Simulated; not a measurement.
## SnPHO3 (Cc): a many-body input that goes wrong, and its mend

A first try at the G0W0 gap of SnPHO3 (Cc), what the program said, and an input that works.

Method: G0W0 on PBE, plane waves, PAW; PAW set soft_1.

## (1) The structure

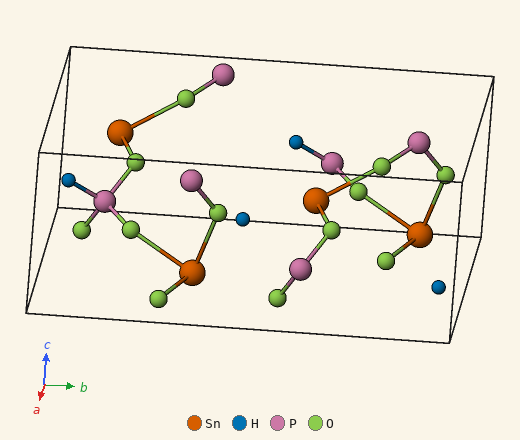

Start, viewed slightly off an axis; tin orange, hydrogen blue, phosphorus pink, oxygen green. This picture shows the conventional cell, with its axes. Bonds to atoms that aren't drawn are left out. Some periodic images of atoms are drawn too.

Structure file:

```cif
data_structure
_symmetry_space_group_name_H-M 'Cc'
_symmetry_Int_Tables_number 9
_cell_length_a 7.0757
_cell_length_b 12.3468
_cell_length_c 4.6819
_cell_angle_alpha 90.000
_cell_angle_beta 120.930
_cell_angle_gamma 90.000
_cell_volume 350.86
loop_
_atom_site_label
_atom_site_type_symbol
_atom_site_symmetry_multiplicity
_atom_site_Wyckoff_symbol
_atom_site_fract_x
_atom_site_fract_y
_atom_site_fract_z
_atom_site_occupancy
Sn1 Sn 4 a 0.10387 0.86149 0.05869 1
H1 H 4 a 0.64275 0.94471 0.10307 1
P1 P 4 a 0.49784 0.86354 0.89107 1
O1 O 4 a 0.31514 0.92218 0.58094 1
O2 O 4 a 0.64560 0.78876 0.82601 1
O3 O 4 a 0.40443 0.80330 0.08335 1
```

Geometry: measured cell, ions relaxed with PBE. The runs that relaxed it are not among those shown.

## (2) First try

The input, input.yaml:

```yaml
crystal:
  lattice:
    - [3.53785, -6.1734, 0.0]
    - [3.53785, 6.1734, 0.0]
    - [-2.4064519505, 0.0, 4.0161146174]
  atoms:
    - { symbol: Sn, position: [0.0346348397, 0.7576168482, 0.9413116492] }
    - { symbol: Sn, position: [0.7576168482, 0.0346348397, 0.4413116492] }
    - { symbol: H, position: [0.4125363365, 0.3019608886, 0.896928282] }
    - { symbol: H, position: [0.3019608886, 0.4125363365, 0.396928282] }
    - { symbol: P, position: [0.6386177545, 0.3656956079, 0.108934328] }
    - { symbol: P, position: [0.3656956079, 0.6386177545, 0.608934328] }
    - { symbol: O, position: [0.762687513, 0.6070401173, 0.4190579079] }
    - { symbol: O, position: [0.6070401173, 0.762687513, 0.9190579079] }
    - { symbol: O, position: [0.5656347291, 0.1431609431, 0.173991049] }
    - { symbol: O, position: [0.1431609431, 0.5656347291, 0.673991049] }
    - { symbol: O, position: [0.7922713772, 0.3988630448, 0.916646784] }
    - { symbol: O, position: [0.3988630448, 0.7922713772, 0.416646784] }
kpoints:
  mp_grid: { grid: [1, 1, 1] }
hamiltonian:
  xc: pbe
  pseudopotentials: { kind: paw, paw: { folder: soft_1 } }
scf:
  occupations: { method: fixed }
gw:
  n_empty_bands: 185
  ecut_chi: 60
  qp_bands: [v4, c4]
  qp_kpoints: band_edges
  screening: { model: contour_deformation }
```

Command:

```sh
$ dft run input.yaml --threads 2 --pin off --max-ram 92160MiB --backend cuda --events-out ev --progress --plain --runs-dir out --devices 1 --max-vram 13GiB
```

Numbers of over 12 decimals in the logs are rounded to 6 here.

Output:

```text
GPUs: using 1 of 1 available (devices: 1).
Engine: dft, x86_64-unknown-linux-gnu
Pseudopotentials: kind: paw
Pseudopotential: Sn, paw, valence charge 14, recommended cutoff 420 eV (normal), soft_1/Sn.paw
Pseudopotential: H, paw, valence charge 1, recommended cutoff 420 eV (normal), soft_1/H.paw
Pseudopotential: P, paw, valence charge 5, recommended cutoff 420 eV (normal), soft_1/P.paw
Pseudopotential: O, paw, valence charge 6, recommended cutoff 420 eV (normal), soft_1/O.paw
Functional definition: PBE
  parameter kappa = 0.804
  parameter beta = 0.066725
  exchange = pbe_x(kappa = kappa, mu = beta*pi^2/3)
  correlation = pbe_c(beta = beta)
device memory: the entry about to start is reckoned to put 1.0 GiB on a device that reports 41.2 GiB free (of which the cap on the GPU budget leaves the run 13.0 GiB)
GPU FFT provider: cuFFT
GPU libraries: cuBLAS 13.8.2, cuFFT 12.4.0, cuSOLVER 12.3.4
Crystal: 12 atoms, lattice volume = 175.428 Å³
Basis set: ecut = 420 eV, 3423 PW (Γ)
Bands: 50, of which v1, the nominal top of the filled ones, is band 38 counted from 1 (37 counted from 0)
Symmetry: 2 space group operations
Space group: Cc (ITA 9), of the structure as read, at distance tolerance 5.6e-5 Å
k-points: 1
Non-local potential: Sn, projectors of the file, l = 0: 2, l = 1: 2, l = 2: 2, l = 3: 1
Non-local potential: H, projectors of the file, l = 0: 2, l = 1: 1
Non-local potential: P, projectors of the file, l = 0: 2, l = 1: 2, l = 2: 1
Non-local potential: O, projectors of the file, l = 0: 2, l = 1: 2, l = 2: 1
PAW form: soft (Blöchl's): semilocal exchange-correlation on the pseudo side does not see the compensation charge
PAW one-centre angular grid: Sn, 590 points (default); XC on 64 Gauss nodes
PAW one-centre angular grid: H, 110 points (default); XC on 64 Gauss nodes
PAW one-centre angular grid: P, 110 points (default); XC on 64 Gauss nodes
PAW one-centre angular grid: O, 110 points (default); XC on 64 Gauss nodes
Initial density: superposition of atomic densities (chi_scale 0.1, normalization cell, long waves kept (reshape's long-wave potential 0.29 eV rms))
Initial wavefunctions: pseudopotential atomic-orbital guess
GPU buffer pool allocated for 73728 grid points (all kernels)
GPU transforms: local potential and band sums: pruned to the plane-wave sphere, on 45×45×30
Functional: x = pbe(κ = 0.804, μ = 0.219515), c = pbe(β = 0.066725)
SCF iter   1: F=—  HF=-17002.363917 eV  |F-HF|=—  |Δ(HF+E_count)|=         —  Δρ=7.86e-2  dr2=9.57e0  ethr=3.10e-3  ⟨swp⟩=5.0  Hψ=196  notcnv=0  defer=7
preconditioner: auto → Resta (q_TF=auto, 2.373 Å⁻¹)  ε∞=2.8  [insulator: Δε(μ)=4.141 eV  Ē_g=18.004 eV  n_scr=42 (ndim 8)  ℏωp=24.4 eV  f_vac=0.044  ε∞_Penn≈2.8]
SCF iter   2: F=—  HF=-16999.950608 eV  |F-HF|=—  |Δ(HF+E_count)|=    2.41e0  Δρ=3.65e-2  dr2=1.71e0  ethr=3.10e-3  ⟨swp⟩=3.0  Hψ=106  notcnv=0  defer=8
SCF iter   3: F=—  HF=-16999.607053 eV  |F-HF|=—  |Δ(HF+E_count)|=   3.44e-1  Δρ=1.46e-2  dr2=3.49e-1  ethr=2.25e-3  ⟨swp⟩=4.0  Hψ=106  notcnv=0  defer=10
SCF iter   4: F=—  HF=-16999.549643 eV  |F-HF|=—  |Δ(HF+E_count)|=   5.74e-2  Δρ=3.53e-3  dr2=1.84e-2  ethr=4.59e-4  ⟨swp⟩=2.0  Hψ=78  notcnv=0  defer=10
SCF iter   5: F=—  HF=-16999.557307 eV  |F-HF|=—  |Δ(HF+E_count)|=   7.66e-3  Δρ=9.53e-4  dr2=1.58e-3  ethr=2.42e-5  ⟨swp⟩=3.0  Hψ=70  notcnv=0  defer=10
SCF iter   6: F=—  HF=-16999.559273 eV  |F-HF|=—  |Δ(HF+E_count)|=   1.97e-3  Δρ=8.30e-4  dr2=1.03e-3  ethr=2.07e-6  ⟨swp⟩=2.0  Hψ=86  notcnv=0  defer=10
SCF iter   7: F=—  HF=-16999.559241 eV  |F-HF|=—  |Δ(HF+E_count)|=   3.28e-5  Δρ=1.98e-4  dr2=6.01e-5  ethr=1.35e-6  ⟨swp⟩=2.0  Hψ=76  notcnv=0  defer=7
SCF iter   8: F=—  HF=-16999.559297 eV  |F-HF|=—  |Δ(HF+E_count)|=   5.60e-5  Δρ=4.32e-5  dr2=3.39e-6  ethr=7.91e-8  ⟨swp⟩=3.0  Hψ=73  notcnv=0  defer=8
SCF iter   9: F=—  HF=-16999.559304 eV  |F-HF|=—  |Δ(HF+E_count)|=   7.76e-6  Δρ=3.80e-5  dr2=2.06e-6  ethr=4.46e-9  ⟨swp⟩=2.0  Hψ=81  notcnv=0  defer=10
SCF iter  10: F=-16999.559304 eV  HF=-16999.559304 eV  |F-HF|=8.87e-8  |Δ(HF+E_count)|=   1.03e-7  Δρ=6.49e-6  dr2=7.33e-8  ethr=1.32e-10  ⟨swp⟩=15.0  Hψ=289  notcnv=0
SCF 1 converged in 10 iterations: F = -16999.559304 eV  dr2 = 7.33e-8
[...]
device memory: the entry about to start is reckoned to put 1.2 GiB on a device that reports 41.2 GiB free (of which the cap on the GPU budget leaves the run 13.0 GiB)
NSCF: frozen V_eff on 1 k-points
[...]
device memory: the entry about to start is reckoned to put 1.4 GiB on a device that reports 41.2 GiB free (of which the cap on the GPU budget leaves the run 13.0 GiB)
NSCF: frozen V_eff on 1 k-points
G₀W₀ screening: q 1/1
G₀W₀ self-energy: k 1/1
device memory: the entry about to start is reckoned to put 0.8 GiB on a device that reports 41.1 GiB free (of which the cap on the GPU budget leaves the run 13.0 GiB)
NSCF: frozen V_eff on 1 k-points
device memory: the entry about to start is reckoned to put 0.8 GiB on a device that reports 41.1 GiB free (of which the cap on the GPU budget leaves the run 13.0 GiB)
NSCF: frozen V_eff on 1 k-points
device memory: the entry about to start is reckoned to put 0.8 GiB on a device that reports 41.1 GiB free (of which the cap on the GPU budget leaves the run 13.0 GiB)
NSCF: frozen V_eff on 1 k-points
device memory: the entry about to start is reckoned to put 0.8 GiB on a device that reports 41.1 GiB free (of which the cap on the GPU budget leaves the run 13.0 GiB)
NSCF: frozen V_eff on 1 k-points
device memory: the entry about to start is reckoned to put 0.9 GiB on a device that reports 41.1 GiB free (of which the cap on the GPU budget leaves the run 13.0 GiB)
NSCF: frozen V_eff on 1 k-points
device memory: the entry about to start is reckoned to put 0.9 GiB on a device that reports 41.1 GiB free (of which the cap on the GPU budget leaves the run 13.0 GiB)
NSCF: frozen V_eff on 1 k-points
device memory: the entry about to start is reckoned to put 0.9 GiB on a device that reports 41.1 GiB free (of which the cap on the GPU budget leaves the run 13.0 GiB)
NSCF: frozen V_eff on 1 k-points
device memory: the entry about to start is reckoned to put 0.9 GiB on a device that reports 41.1 GiB free (of which the cap on the GPU budget leaves the run 13.0 GiB)
NSCF: frozen V_eff on 1 k-points
device memory: the entry about to start is reckoned to put 0.8 GiB on a device that reports 41.1 GiB free (of which the cap on the GPU budget leaves the run 13.0 GiB)
NSCF: frozen V_eff on 1 k-points
SCF converged after 10 iterations
Free energy (F): -16999.559304 eV
Harris-Foulkes:  -16999.559304 eV  (|F-HF|=8.87e-8)
Internal energy: -16999.559304 eV  (E = F + TS)
E sigma→0 (E₀):  -16999.559304 eV
Fermi energy:    4.554418 eV
--- Per-component energies (eV) ---
  E_band       = -462.971800
  E_kinetic    = 1533.851658
  E_local      = -6097.495224  (includes V_loc(G=0)·N_el)
  E_nonlocal   = 665.484116
  E_hartree    = 2607.664413
  E_xc         = -849.175956
  E_vxc        = -858.390233  (∫ρ·V_xc dr)
  E_paw        = -10831.498188  (= ΣΔE_a)
  E_vpaw       = -921.750955  (= ΣTr[D̂ρ^β])
  E_aug_tail   = 0.003051  (compensation charges beyond the density's cutoff)
  E_ewald      = -4028.393175
  E_smearing   = -0.000000  (= −TS)
  E_closure    = 0.000000  (closes the sum)
  Σ components = -16999.559304   (vs F -16999.559304, Δ=0.00e0)
--- Band table (eV) ---
  k-point 0: bands = [... 34 lower, 2.8430, 2.9435, 3.7663, 4.5544, 8.3354, 9.5800, 9.6434, 9.8573, ... 8 higher]
--- G₀W₀: contour deformation, 5 samples at zero and on the imaginary axis and 1 off it, 1 q-point, 185 empty bands' worth ---
  eigenvalues of the whole cell's RPA ε∞ on this k-mesh (on a slab, of 1 + 4πα/V) = 3.2107, 3.6041, 4.1161; static W/v taken at q = 0 is 0.279195
  gw.qp_kpoints: band_edges: 1 of 1 stored k-point solved, in 1 pass; an edge of the gap read off the rows below is read off those points alone
    ik  band        ε_KS         Σx   Σc(E_QP)       V_xc       Z   E_QP_lin       E_QP  E_QP is
     0    35      2.8430   -24.8286     4.7756   -19.2248  0.7553     2.0021     2.0148  root
     0    36      2.9435   -25.7728     5.2121   -19.6975  0.7470     2.0657     2.0803  root
     0    37      3.7663   -22.7798     3.9189   -17.9975  0.7677     2.8902     2.9030  root
     0    38      4.5544   -21.3478     3.0521   -17.5659  0.7754     3.8164     3.8247  root
     0    39      8.3354    -7.1810    -3.9362   -11.9089  0.8009     9.1369     9.1271  root
     0    40      9.5800    -9.0305    -3.8725   -13.9673  0.7909    10.6633    10.6443  root
     0    41      9.6434    -6.4983    -4.2269   -11.6439  0.7957    10.5766    10.5621  root
     0    42      9.8573    -8.2838    -3.9776   -13.3138  0.7910    10.9287    10.9096  root
```

It took 6.4 s on 1 × NVIDIA H100 80GB HBM3 (shared by 6 runs) with 2 threads of AMD EPYC 7R13 (Zen 3), shared host; peak memory 1.1 GiB; 6.2 s of CPU time.

Q: What is the fault?

The run ended normally, though the input holds a fault or crude settings.

The fault: one k-point. One point can't sample the density or the screening of a small cell, and the band edges may lie elsewhere in the zone.

It printed a gap of 5.30 eV, which is an artefact of the settings.

## (3) A better input

G0W0 replaces the xc potential by the self-energy, built once from these orbitals. Only a window of levels is corrected, while the sums run over the empty bands that the input names. This step takes PAW set soft_1 files.

Changes to input.yaml since step 2:

```diff
@@ -19,3 +19,3 @@
 kpoints:
-  mp_grid: { grid: [1, 1, 1] }
+  mp_grid: { grid: [2, 2, 4] }
 hamiltonian:
@@ -26,4 +26,4 @@
 gw:
-  n_empty_bands: 185
-  ecut_chi: 60
+  n_empty_bands: 140
+  ecut_chi: 50
   qp_bands: [v4, c4]
```

Output:

```text
GPUs: using 1 of 1 available (devices: 1).
[...]
GPU FFT provider: cuFFT
GPU libraries: cuBLAS 13.8.2, cuFFT 12.4.0, cuSOLVER 12.3.4
Crystal: 12 atoms, lattice volume = 175.428 Å³
Basis set: ecut = 420 eV, 3423 PW (Γ)
Bands: 50, of which v1, the nominal top of the filled ones, is band 38 counted from 1 (37 counted from 0)
Symmetry: 2 space group operations
[...]
k-points: 9 of 16 (time reversal used)
[...]
GPU buffer pool allocated for 73728 grid points (all kernels)
[...]
SCF iter   1: F=—  HF=-17002.346185 eV  |F-HF|=—  |Δ(HF+E_count)|=         —  Δρ=7.79e-2  dr2=9.51e0  ethr=3.10e-3  ⟨swp⟩=5.0  Hψ=1792  notcnv=0  defer=78
[...]
SCF iter  11: F=-16999.564067 eV  HF=-16999.564067 eV  |F-HF|=4.89e-9  |Δ(HF+E_count)|=   1.71e-8  Δρ=1.84e-6  dr2=6.44e-9  ethr=1.32e-10  ⟨swp⟩=1.8  Hψ=1068  notcnv=0
SCF 1 converged in 11 iterations: F = -16999.564067 eV  dr2 = 6.44e-9
[...]
0    35      2.7989   -24.4958     4.5078   -19.1733  0.7683     1.9735     1.9843  root
     0    36      2.8935   -25.5053     4.9055   -19.7891  0.7588     2.0714     2.0828  root
     0    37      3.7145   -21.8878     3.2803   -17.8594  0.7857     2.9589     2.9664  root
     0    38      4.5514   -20.5090     2.3830   -17.5610  0.7963     3.9831     3.9865  root
     0    39      8.3251    -7.6778    -3.3119   -11.9599  0.8242     9.3059     9.2953  root
     0    40      9.5656    -9.4009    -3.3625   -13.9841  0.8100    10.8063    10.7862  root
     0    41      9.6377    -7.0314    -3.5588   -11.6809  0.8164    10.7449    10.7284  root
     0    42      9.8452    -8.6485    -3.4682   -13.3347  0.8095    11.0844    11.0631  root
[...]
8    39      8.2024    -7.5587    -3.1146   -11.5546  0.8233     9.0922     9.0837  root
     8    40      8.2024    -7.5587    -3.1146   -11.5546  0.8233     9.0922     9.0837  root
     8    41      9.5552    -8.3409    -3.4719   -12.9724  0.8149    10.7329    10.7148  root
     8    42      9.5552    -8.3409    -3.4719   -12.9724  0.8149    10.7329    10.7148  root
[key lines of the parts left out:]
SCF converged after 11 iterations
Free energy (F): -16999.564067 eV
Fermi energy:    4.551416 eV
```

It took 9.8 s on 1 × NVIDIA H100 80GB HBM3 (shared by 6 runs) with 2 threads; peak memory 1.2 GiB; 11 s of CPU time.

Numbers from this step:

```yaml
bands_summed: 178
rpa_eps_infinity_on_this_mesh_eigenvalues: 3.308, 3.436, 3.480
plane_waves_in_the_screening_matrix: 137
q_points_in_the_mesh: 16
g0w0_gap_on_the_mesh: 5.062 eV
k_of_the_valence_top: 0, 0, 0
k_of_the_conduction_bottom: 0, 0, -0.5
starting_gap_on_the_mesh: 3.596 eV
z_at_the_valence_top: 0.7963
z_at_the_conduction_bottom: 0.8221
least_direct_g0w0_gap_on_the_computed_points: 5.309 eV
```

The gap on the mesh goes from 3.60 eV to 5.06 eV, a correction of +1.47 eV. Between the two edge states, bare exchange in place of the xc potential would open the gap by 6.96 eV, and correlation takes back 5.49 eV.

## (4) Results

```yaml
first_try: converged after 6.4 s
better_run: G0W0 gap on the mesh 5.06 eV (2×2×4 mesh, 140 empty bands, screening to 50 eV, PAW set soft_1 files)
```

The second run differs in: mesh, empty bands and screening cutoff (eV). Bands and cutoff are finite, so the gap is not at the basis limit. The miss can reach some tenths of an eV and take either sign; the mesh is an error of its own. The 2×2×4 mesh is coarse for this cell (its supercell is 14 Å along the shortest edge). The RPA ε∞ on it, from the PBE start, is 3.31, 3.44 and 3.48; such meshes misread the long-range screening, most where the gap is narrow. The many-body steps are scalar-relativistic: spin-orbit coupling is not in them.

[Paths, hosts, dates, memory and timing lines, banners, echoed tables and standing remarks are left out of the program output.]

[Logs are printed without paths, hosts, clocks, repeated set-up lines and the standing remarks that a program may print on its own settings, such as how far it seeks lower states.]

[Runs of the session that timed out or met a known fault of the program may be left out.]

[Cells called generated may have been cut or substituted from an entry of the Crystallography Open Database or the Materials Project.]

[Hosts, paths, dates, database ids (printed as entryN), source tags and the programs' standing remarks are cut or masked in the printed files.]
